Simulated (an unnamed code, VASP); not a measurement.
**Cross-check of CaF2 (Fluorite) between VASP and the unnamed code**

Wanted: the spread between two codes on one cell, functional and k mesh.

Main program and level: unnamed code; plane waves, with VASP 6.6.1 beside it; relaxation of cell and atoms at r2SCAN with rVV10.

## (1) The structure

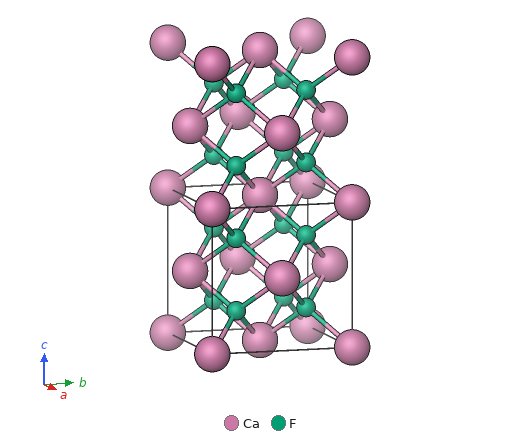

Start, viewed slightly off an axis; calcium pink, fluorine teal. 1×1×2 cells are drawn. This picture shows the conventional cell, with its axes. Some periodic images of atoms are drawn too.

Coordinates:

```xyz
3
Lattice="0.0000 2.7310 2.7310 2.7310 0.0000 2.7310 2.7310 2.7310 0.0000" Properties=species:S:1:pos:R:3 pbc="T T T"
Ca    0.0000    0.0000    0.0000
F     1.3655    1.3655    1.3655
F     4.0965    4.0965    4.0965
```

## (2) VASP: relaxation of cell and atoms, r2SCAN with rVV10

The relaxed volume is the usual yardstick between codes: its relative difference is about their pressure difference at one cell divided by the bulk modulus.

Lines of VASP's logs that name or quote its potential files are left out.

INCAR

```
SYSTEM = CaF2
PREC = Accurate
ENCUT = 560
EDIFF = 1E-06
NELM = 100
ISMEAR = -1
SIGMA = 0.05
LREAL = .FALSE.
ALGO = Normal
METAGGA = R2SCAN
LUSE_VDW = .TRUE.
IVDW_NL = 2
BPARAM = 11.95
CPARAM = 0.0093
LASPH = .TRUE.
NBANDS = 18
LORBIT = 11
LWAVE = .FALSE.
LCHARG = .FALSE.
KPAR = 4
IBRION = 2
NSW = 60
ISIF = 3
EDIFFG = -0.01
```

POSCAR

```
CaF2
1.0
    0.0000000000      2.7310000000      2.7310000000
    2.7310000000      0.0000000000      2.7310000000
    2.7310000000      2.7310000000      0.0000000000
Ca F
1 2
Direct
    0.0000000000      0.0000000000      0.0000000000
    0.2500000000      0.2500000000      0.2500000000
    0.7500000000      0.7500000000      0.7500000000
```

KPOINTS

```
Automatic mesh
0
Gamma
8 8 8
0 0 0
```

The projector-augmented-wave data sets are Ca_sv and F (PBE family, release 64).

Command:

```sh
$ mpirun -np 4 vasp_std
```

Numbers of over 12 decimals in the logs are rounded to 6 here.

Log:

```text
[banner, memory and clock lines left out]
running    4 mpi-ranks, on    1 nodes
 distrk:  each k-point on    1 cores,    4 groups
 distr:  one band on    1 cores,    1 groups

 POSCAR found type information on POSCAR CaF
 POSCAR found :  2 types and       3 ions
|                                                                             |
|               ----> ADVICE to this user running VASP <----                  |
|                                                                             |
|     You have switched on vdW-DFT.                                           |
|     This routine was written and supplied by Jiri Klimes. We recommend      |
|     that you carefully read and cite the following publications:            |
|       J. Klimes, D.R. Bowler, A. Michelides                                 |
|          J. Phys.: Cond Matt. 22 022201 (2010)                              |
|       J. Klimes, D.R. Bowler, A. Michelides                                 |
|          Phys. Rev. B. 83, 195131 (2011)                                    |
|     and references therein.                                                 |
|                                                                             |

|                                                                             |
|               ----> ADVICE to this user running VASP <----                  |
|                                                                             |
|     You enforced a specific xc type in the INCAR file but a different       |
|     [... a line on the potential file left out ...]
|     I HOPE YOU KNOW WHAT YOU ARE DOING!                                     |
|                                                                             |

 LDA part: xc-table for (None), standard interpolation
 POSCAR, INCAR and KPOINTS ok, starting setup
 FFT: planning ... GRIDC
 FFT: planning ... GRID_SOFT
 FFT: planning ... GRID
 WAVECAR not read
 entering main loop
       N       E                     dE             d eps       ncg     rms          rms(c)
Total rVV10 correction in eV:      0.6678773    24.0018682
Total rVV10 correction in eV:      0.6678773    24.0018682
Total rVV10 correction in eV:      0.6678773    24.0018682
Total rVV10 correction in eV:      0.6678773    24.0018682
DAV:   1     0.225206993168E+03    0.22521E+03   -0.14370E+04  1044   0.146E+03
DAV:   2    -0.212507658845E+02   -0.24646E+03   -0.23834E+03  1272   0.385E+02
DAV:   3    -0.325542070644E+02   -0.11303E+02   -0.11270E+02  1204   0.900E+01
DAV:   4    -0.330007050580E+02   -0.44650E+00   -0.44584E+00  1730   0.132E+01
DAV:   5    -0.330039735929E+02   -0.32685E-02   -0.32682E-02  1178   0.129E+00    0.695E+00
Total rVV10 correction in eV:      0.7030154    24.0018668
Total rVV10 correction in eV:      0.7030154    24.0018668
Total rVV10 correction in eV:      0.7030154    24.0018668
Total rVV10 correction in eV:      0.7030154    24.0018668
DAV:   6    -0.251768211504E+02    0.78272E+01   -0.27100E+00  1400   0.156E+01    0.300E+00
Total rVV10 correction in eV:      0.7345630    24.0018669
Total rVV10 correction in eV:      0.7345630    24.0018669
Total rVV10 correction in eV:      0.7345630    24.0018669
Total rVV10 correction in eV:      0.7345630    24.0018669
DAV:   7    -0.251972497895E+02   -0.20429E-01   -0.10550E+00  1196   0.744E+00    0.203E+00
Total rVV10 correction in eV:      0.7390527    24.0018669
Total rVV10 correction in eV:      0.7390527    24.0018669
Total rVV10 correction in eV:      0.7390527    24.0018669
Total rVV10 correction in eV:      0.7390527    24.0018669
DAV:   8    -0.252281437528E+02   -0.30894E-01   -0.55012E-01  1090   0.605E+00    0.132E+00
Total rVV10 correction in eV:      0.7571679    24.0018669
Total rVV10 correction in eV:      0.7571679    24.0018669
Total rVV10 correction in eV:      0.7571679    24.0018669
Total rVV10 correction in eV:      0.7571679    24.0018669
DAV:   9    -0.251929736106E+02    0.35170E-01   -0.19317E-01  1098   0.337E+00    0.974E-02
Total rVV10 correction in eV:      0.7574838    24.0018669
Total rVV10 correction in eV:      0.7574838    24.0018669
Total rVV10 correction in eV:      0.7574838    24.0018669
Total rVV10 correction in eV:      0.7574838    24.0018669
DAV:  10    -0.251931446173E+02   -0.17101E-03   -0.51451E-03  1386   0.731E-01    0.127E-01
Total rVV10 correction in eV:      0.7577568    24.0018669
Total rVV10 correction in eV:      0.7577568    24.0018669
Total rVV10 correction in eV:      0.7577568    24.0018669
Total rVV10 correction in eV:      0.7577568    24.0018669
DAV:  11    -0.251930329241E+02    0.11169E-03   -0.22036E-03  1118   0.361E-01    0.377E-02
Total rVV10 correction in eV:      0.7581933    24.0018669
Total rVV10 correction in eV:      0.7581933    24.0018669
Total rVV10 correction in eV:      0.7581933    24.0018669
Total rVV10 correction in eV:      0.7581933    24.0018669
DAV:  12    -0.251930040650E+02    0.28859E-04   -0.14965E-04  1240   0.102E-01    0.399E-03
Total rVV10 correction in eV:      0.7582465    24.0018669
Total rVV10 correction in eV:      0.7582465    24.0018669
Total rVV10 correction in eV:      0.7582465    24.0018669
Total rVV10 correction in eV:      0.7582465    24.0018669
DAV:  13    -0.251930039447E+02    0.12028E-06   -0.91952E-06  1354   0.244E-02
Total rVV10 correction in eV:      0.7582158    24.0018669
[...]
Total rVV10 correction in eV:      0.7590541    24.0018669
Total rVV10 correction in eV:      0.7590541    24.0018669
Total rVV10 correction in eV:      0.7590541    24.0018669
Total rVV10 correction in eV:      0.7590541    24.0018669
DAV:   1    -0.252905122178E+02   -0.97508E-01   -0.21547E+00  1132   0.143E+01    0.231E+00
Total rVV10 correction in eV:      0.7535780    24.0018664
Total rVV10 correction in eV:      0.7535780    24.0018664
Total rVV10 correction in eV:      0.7535780    24.0018664
Total rVV10 correction in eV:      0.7535780    24.0018664
DAV:   2    -0.252056819463E+02    0.84830E-01   -0.33288E-01  1100   0.461E+00    0.608E-01
Total rVV10 correction in eV:      0.7530646    24.0018664
Total rVV10 correction in eV:      0.7530646    24.0018664
Total rVV10 correction in eV:      0.7530646    24.0018664
Total rVV10 correction in eV:      0.7530646    24.0018664
DAV:   3    -0.251976662994E+02    0.80156E-02   -0.13224E-02  1360   0.131E+00    0.245E-01
Total rVV10 correction in eV:      0.7527651    24.0018664
Total rVV10 correction in eV:      0.7527651    24.0018664
Total rVV10 correction in eV:      0.7527651    24.0018664
Total rVV10 correction in eV:      0.7527651    24.0018664
DAV:   4    -0.251963308421E+02    0.13355E-02   -0.74251E-03  1634   0.715E-01    0.706E-02
Total rVV10 correction in eV:      0.7527631    24.0018664
Total rVV10 correction in eV:      0.7527631    24.0018664
Total rVV10 correction in eV:      0.7527631    24.0018664
Total rVV10 correction in eV:      0.7527631    24.0018664
DAV:   5    -0.251963351630E+02   -0.43210E-05   -0.99256E-05  1168   0.989E-02    0.691E-02
Total rVV10 correction in eV:      0.7527752    24.0018664
Total rVV10 correction in eV:      0.7527752    24.0018664
Total rVV10 correction in eV:      0.7527752    24.0018664
Total rVV10 correction in eV:      0.7527752    24.0018664
DAV:   6    -0.251964349642E+02   -0.99801E-04   -0.52384E-05  1408   0.819E-02    0.352E-02
Total rVV10 correction in eV:      0.7527892    24.0018664
Total rVV10 correction in eV:      0.7527892    24.0018664
Total rVV10 correction in eV:      0.7527892    24.0018664
Total rVV10 correction in eV:      0.7527892    24.0018664
DAV:   7    -0.251965503084E+02   -0.11534E-03   -0.11875E-04  1688   0.696E-02    0.163E-02
Total rVV10 correction in eV:      0.7527450    24.0018664
Total rVV10 correction in eV:      0.7527450    24.0018664
Total rVV10 correction in eV:      0.7527450    24.0018664
Total rVV10 correction in eV:      0.7527450    24.0018664
DAV:   8    -0.251965571901E+02   -0.68818E-05   -0.20754E-06  1480   0.107E-02    0.116E-02
Total rVV10 correction in eV:      0.7527079    24.0018664
Total rVV10 correction in eV:      0.7527079    24.0018664
Total rVV10 correction in eV:      0.7527079    24.0018664
Total rVV10 correction in eV:      0.7527079    24.0018664
DAV:   9    -0.251965592944E+02   -0.21043E-05   -0.31912E-06  1582   0.141E-02    0.447E-03
Total rVV10 correction in eV:      0.7526940    24.0018664
Total rVV10 correction in eV:      0.7526940    24.0018664
Total rVV10 correction in eV:      0.7526940    24.0018664
Total rVV10 correction in eV:      0.7526940    24.0018664
DAV:  10    -0.251965593272E+02   -0.32795E-07   -0.31009E-07   536   0.655E-03
Total rVV10 correction in eV:      0.7526878    24.0018664
Total rVV10 correction in eV:      0.7526878    24.0018664
Total rVV10 correction in eV:      0.7526878    24.0018664
Total rVV10 correction in eV:      0.7526878    24.0018664
Total rVV10 correction in eV:      0.7526842    24.0018664
Total rVV10 correction in eV:      0.7526842    24.0018664
Total rVV10 correction in eV:      0.7526842    24.0018664
Total rVV10 correction in eV:      0.7526842    24.0018664
   2 F= -.25196559E+02 E0= -.25196559E+02  d E =-.355538E-02
 trial-energy change:   -0.003555  1 .order   -0.003715   -0.008787    0.001357
 step:   0.8545(harm=  0.8663)  dis= 0.00000  next Energy=   -25.196658 (dE=-0.365E-02)
 bond charge predicted
       N       E                     dE             d eps       ncg     rms          rms(c)
Total rVV10 correction in eV:      0.7525652    24.0018664
Total rVV10 correction in eV:      0.7525652    24.0018664
Total rVV10 correction in eV:      0.7525652    24.0018664
Total rVV10 correction in eV:      0.7525652    24.0018664
DAV:   1    -0.251986237271E+02   -0.20644E-02   -0.45854E-02  1132   0.209E+00    0.334E-01
Total rVV10 correction in eV:      0.7533548    24.0018664
Total rVV10 correction in eV:      0.7533548    24.0018664
Total rVV10 correction in eV:      0.7533548    24.0018664
Total rVV10 correction in eV:      0.7533548    24.0018664
DAV:   2    -0.251968471862E+02    0.17765E-02   -0.70422E-03  1104   0.667E-01    0.886E-02
Total rVV10 correction in eV:      0.7534354    24.0018664
Total rVV10 correction in eV:      0.7534354    24.0018664
Total rVV10 correction in eV:      0.7534354    24.0018664
Total rVV10 correction in eV:      0.7534354    24.0018664
DAV:   3    -0.251966805175E+02    0.16667E-03   -0.27947E-04  1376   0.190E-01    0.356E-02
Total rVV10 correction in eV:      0.7534846    24.0018664
Total rVV10 correction in eV:      0.7534846    24.0018664
Total rVV10 correction in eV:      0.7534846    24.0018664
Total rVV10 correction in eV:      0.7534846    24.0018664
DAV:   4    -0.251966513551E+02    0.29162E-04   -0.15426E-04  1664   0.104E-01    0.101E-02
Total rVV10 correction in eV:      0.7534850    24.0018664
Total rVV10 correction in eV:      0.7534850    24.0018664
Total rVV10 correction in eV:      0.7534850    24.0018664
Total rVV10 correction in eV:      0.7534850    24.0018664
DAV:   5    -0.251966512714E+02    0.83669E-07   -0.20581E-06  1080   0.144E-02
Total rVV10 correction in eV:      0.7535041    24.0018664
Total rVV10 correction in eV:      0.7535041    24.0018664
Total rVV10 correction in eV:      0.7535041    24.0018664
Total rVV10 correction in eV:      0.7535041    24.0018664
Total rVV10 correction in eV:      0.7534846    24.0018664
Total rVV10 correction in eV:      0.7534846    24.0018664
Total rVV10 correction in eV:      0.7534846    24.0018664
Total rVV10 correction in eV:      0.7534846    24.0018664
   3 F= -.25196651E+02 E0= -.25196651E+02  d E =-.364733E-02
 curvature:  -0.43 expect dE=-0.146E-06 dE for cont linesearch -0.146E-06
 trial: gam= 0.00000 g(F)=  0.182E-47 g(S)=  0.341E-06 ort =-0.547E-04 (trialstep = 0.971E+00)
 search vector abs. value=  0.341E-06
 reached required accuracy - stopping structural energy minimisation
```

Parts of OUTCAR (step 2):

```text
ion  position               nearest neighbor table
   1  0.000  0.000  0.000-   3 2.37   3 2.37   3 2.37   2 2.37   3 2.37   2 2.37   2 2.37   2 2.37

  LATTYP: Found a face centered cubic cell.
 ALAT       =     5.4620000000

 Subroutine GETGRP returns: Found 48 space group operations
 (whereof 48 operations were pure point group operations)

The static configuration has the point symmetry O_h .

 Found     29 irreducible k-points:

   k-points           NKPTS =     29   k-points in BZ     NKDIM =     29   number of bands    NBANDS=     18

   dimension x,y,z NGX =    30 NGY =   30 NGZ =   30
   dimension x,y,z NGXF=    60 NGYF=   60 NGZF=   60

   ENCUT  =  560.0 eV  41.16 Ry    6.42 a.u.   7.45  7.45  7.45*2*pi/ulx,y,z

   NELECT =      24.0000    total number of electrons

 k-points in reciprocal lattice and weights: Automatic mesh
   0.00000000  0.00000000  0.00000000       0.002
   0.12500000  0.00000000  0.00000000       0.016
   0.25000000  0.00000000  0.00000000       0.016
   0.37500000  0.00000000  0.00000000       0.016
   0.50000000  0.00000000  0.00000000       0.008
   0.12500000  0.12500000  0.00000000       0.012
   0.25000000  0.12500000  0.00000000       0.047
   0.37500000  0.12500000  0.00000000       0.047
   0.50000000  0.12500000  0.00000000       0.047
[...]
-0.37500000  0.50000000  0.12500000       0.023
  -0.25000000  0.50000000  0.25000000       0.012

 average (electrostatic) potential at core
       1 -49.5515       2 -81.2231       3 -81.2231

 E-fermi :  -0.3244

 k-point     1 :       0.0000    0.0000    0.0000
  band No.  band energies     occupation
    ...
      8      -3.6194      2.00000
      9      -3.6194      2.00000
     10      -1.7206      2.00000
     11      -1.7206      2.00000
     12      -1.7206      2.00000
     13       6.4580      0.00000
     14       8.6075      0.00000
     15       8.6075      0.00000
     16      10.8538      0.00000
     17      10.8538      0.00000
    ...

 k-point     2 :       0.1250    0.0000    0.0000
  band No.  band energies     occupation
    ...
      8      -3.5472      2.00000
      9      -3.4882      2.00000
     10      -1.9009      2.00000
     11      -1.7927      2.00000
     12      -1.7927      2.00000
     13       6.8573      0.00000
     14       8.6367      0.00000
     15       8.6367      0.00000
     16      10.6966      0.00000
     17      10.8108      0.00000
    ...

 k-point     3 :       0.2500    0.0000    0.0000
  band No.  band energies     occupation
    ...
      8      -3.3577      2.00000
      9      -3.1779      2.00000
     10      -2.2812      2.00000
     11      -1.9767      2.00000
     12      -1.9767      2.00000
     13       7.7623      0.00000
     14       8.7070      0.00000
     15       8.7070      0.00000
     16      10.4300      0.00000
     17      10.7078      0.00000
    ...

  Total        0.0026579      0.0026579      0.0026579      0.0000000      0.0000000      0.0000000
  in kB        0.1063956      0.1063956      0.1063956      0.0000000      0.0000000      0.0000000
  external PRESSURE =       0.1063956 kB  Pullay stress =       0.0000000 kB

  energy-cutoff  :      560.00
  volume of cell :       40.03
      direct lattice vectors                 reciprocal lattice vectors
    -0.000000000  2.714984135  2.714984135    -0.184163139  0.184163139  0.184163139
     2.714984135  0.000000000  2.714984135     0.184163139 -0.184163139  0.184163139
     2.714984135  2.714984135 -0.000000000     0.184163139  0.184163139 -0.184163139

 POSITION                                       TOTAL-FORCE (eV/Angst)
 -----------------------------------------------------------------------------------
      0.00000      0.00000      0.00000         0.000000      0.000000     -0.000000
      1.35749      1.35749      1.35749         0.000000      0.000000     -0.000000
      4.07248      4.07248      4.07248        -0.000000     -0.000000      0.000000
 -----------------------------------------------------------------------------------
    total drift:                                0.000000     -0.000000      0.000000

  FREE ENERGIE OF THE ION-ELECTRON SYSTEM (eV)
  ---------------------------------------------------
  free  energy   TOTEN  =       -25.1966512714 eV

  energy  without entropy=      -25.1966512714  energy(sigma->0) =      -25.19665127

 reached required accuracy - stopping structural energy minimisation

 total charge
# of ion       s       p       d       tot
------------------------------------------
    1        2.019   5.872   0.203   8.094
    2        1.734   4.418   0.000   6.151
    3        1.734   4.418   0.000   6.151
--------------------------------------------------
tot          5.486  14.708   0.203  20.397

[... 3 further parts left out ...]
```

CONTCAR:

```
CaF2
   1.00000000000000
    -0.0000000000000000    2.7149841347110493    2.7149841347110493
     2.7149841347110493    0.0000000000000000    2.7149841347110493
     2.7149841347110493    2.7149841347110493   -0.0000000000000000
  Ca              F
     1     2
Direct
     0.0000000000000000    0.0000000000000000    0.0000000000000000
     0.2500000000000000    0.2500000000000000    0.2500000000000000
     0.7500000000000000    0.7500000000000000    0.7500000000000000
```

(Part 1 of 2 ends here.)

[Lines on the potential files, build, host, timing and source positions are cut from VASP's logs without a mark.]

[Logs are printed without paths, hosts, clocks, repeated set-up lines and the standing remarks that a program may print on its own settings, such as how far it seeks lower states.]

[Hosts, paths, dates, database ids (printed as entryN), source tags and the programs' standing remarks are cut or masked in the printed files.]
